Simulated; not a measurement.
# SnSe: from ε₂ to the dielectric constant ε∞

SnSe in the orthorhombic space group Pnma, a = 11.420 Å, b = 4.190 Å and c = 4.460 Å. The response was computed with PBEsol, from independent transitions between the bands, on a mesh of 4 × 6 × 6 k-points, with Gaussian lines of 0.17 eV full width. The field points along the crystal's 4.46 Å period.

All transitions between bands add to the electrons' share of the dielectric constant, ε∞, each weighted by the inverse of its energy.

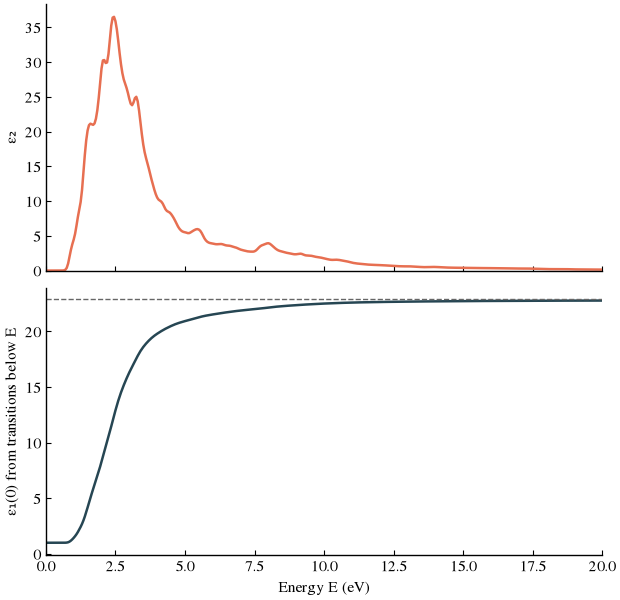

The lower curve adds up the transitions by ε₁(0) = 1 + (2/π) ∫ ε₂(E)/E dE, from zero to the energy on the axis. The dashed line marks where the run's own curve of ε₁ starts, 22.96. Half of what exceeds 1 is reached at 2.4 eV; transitions above 8 eV add 0.81. The integral ends at 22.78, within one per cent of that line. Weighted with E instead of 1/E, the same integral counts electrons: up to 20 eV it comes to 9.7 electrons for each SnSe.

Without local fields ε∞ as a rule comes out larger than with them. Since PBEsol tends to underestimate gaps, a measured ε∞ is probably lower. Spin–orbit coupling, sizeable for Sn, isn't included.

The run (SCF and optical response, PBEsol, SnSe, 8 atoms, k-mesh 2×5×5, cutoff 420 eV, dense mesh 4×6×6) took 7.3 min on 4 threads of Arm Neoverse V1, shared host.
